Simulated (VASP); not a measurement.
# Electron bands of Sn

Sn, cubic, space group Fd3̄m (No. 227), with a = 6.467 Å. These bands were taken from a PBEsol calculation by VASP (10 × 10 × 10 k-points). Zero is the Fermi level.

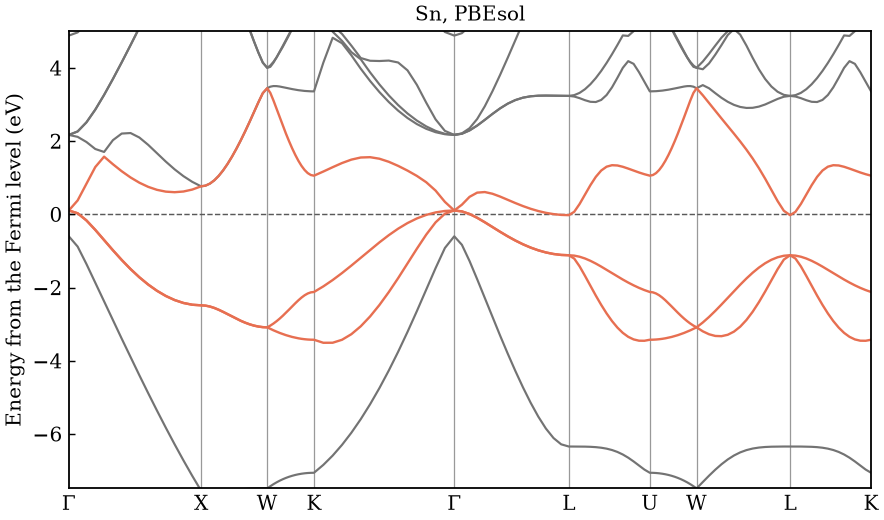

Three bands cross the Fermi level on these lines, so there is no gap. The lowest of them runs from −3.51 eV between K and Γ (about 7 % of the way from K) to 0.11 eV at Γ. Another, higher up, runs from −3.09 eV at W to 0.11 eV at Γ. No spin–orbit coupling is included, which for Sn changes the bands noticeably.

The run (VASP, SCF and bands, PBEsol, Sn, 2 atoms, k-mesh 10×10×10, cutoff 400 eV) took 69 s on 2 MPI ranks of Intel Xeon Platinum 8259CL at 2.50GHz (Skylake/Cascade Lake), shared host.
